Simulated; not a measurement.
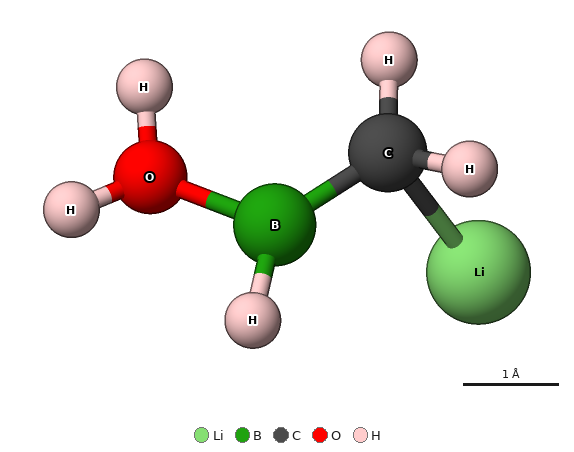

The structure (ball-and-stick view, seen at a tilt). Sticks mark near contacts.

# Single-point calculation, with input and output: CH5BLiO (charge +1)

- system: CH5BLiO, charge +1
- method: RKS B3LYP-D4/def2-TZVPP

The geometry comes from this level: PBE0-D4/def2-TZVP.

The input
```yaml
crystal:
  periodic: [false, false, false]
  atoms:
    - {symbol: Li, position_ang: [-1.672463, 1.638854, -1.200131]}
    - {symbol: B, position_ang: [-0.312981, -0.600537, -0.471609]}
    - {symbol: C, position_ang: [0.121155, 0.753247, -0.662657]}
    - {symbol: O, position_ang: [-0.422577, -1.109844, 0.977224]}
    - {symbol: H, position_ang: [0.466201, 1.041332, -1.658229]}
    - {symbol: H, position_ang: [0.516055, 1.390834, 0.128206]}
    - {symbol: H, position_ang: [-0.663401, -1.469705, -1.203745]}
    - {symbol: H, position_ang: [-0.464748, -2.066977, 1.111315]}
    - {symbol: H, position_ang: [0.150645, -0.688546, 1.634416]}
basis:
  gaussian: {orbitals: def2-TZVPP}
total_charge: 1
hamiltonian: {xc: {name: B3LYP}, dispersion: d4}
```

Run as:
```bash
dft run in.yaml --threads 2 --pin off --events-out ev --progress --plain --max-ram 4352MiB
```

What the program printed
```
Functional definition: B3LYP
  name "B3LYP"
  cite "Stephens, Devlin, Chabalowski & Frisch, J. Phys. Chem. 98, 11623 (1994) doi:10.1021/j100096a001"
  cite "Becke, Phys. Rev. A 38, 3098 (1988) doi:10.1103/PhysRevA.38.3098"
  cite "Lee, Yang & Parr, Phys. Rev. B 37, 785 (1988) doi:10.1103/PhysRevB.37.785"
  cite "Vosko, Wilk & Nusair, Can. J. Phys. 58, 1200 (1980) doi:10.1139/p80-159"
  parameter a0 = 0.2
  parameter ax = 0.72
  parameter ac = 0.81
  exchange = (1 - a0 - ax)*slater_x + ax*b88_x + a0*exact_x
  correlation = (1 - ac)*vwn_rpa_c + ac*lyp_c
940 factors; their error is unknown
mean field evaluation 1: about -4021.8016 eV, gradient 1.0e2 eV
mean field evaluation 2: about -3983.8137 eV, gradient 1.5e2 eV
mean field evaluation 4: about -4042.6585 eV, gradient 8.0e0 eV
mean field evaluation 8: about -4042.8297 eV, gradient 2.1e-1 eV
mean field evaluation 16: about -4042.8296 eV, gradient 3.4e-5 eV
mean field -4042.82955490 eV, -148.5712458145 hartree, gradient 3.4e-5 eV, S^2 0.000000; 0 other end points of the search recorded, 0 dependent functions left out
reference -4042.82981633 eV, -148.5712554218 hartree; 13, 13 occupied and 169, 169 virtual orbitals, 940 factors
Total energy: -4042.98886562 eV, -148.5771003753 hartree
```

Results in brief

| quantity | value |
| --- | --- |
| outcome | converged |
| total energy | −4042.9889 eV |
| mean-field energy | −4042.8298 eV |
| dispersion energy | −0.1590 eV |
| SCF solution under orbital rotations | stable |
| hardware | 2 threads of Arm Neoverse V2, 23 GiB of memory available, shared host |
| wall time | 1.9 s (CPU time 3.6 s) |
| peak memory | 0.32 GiB |
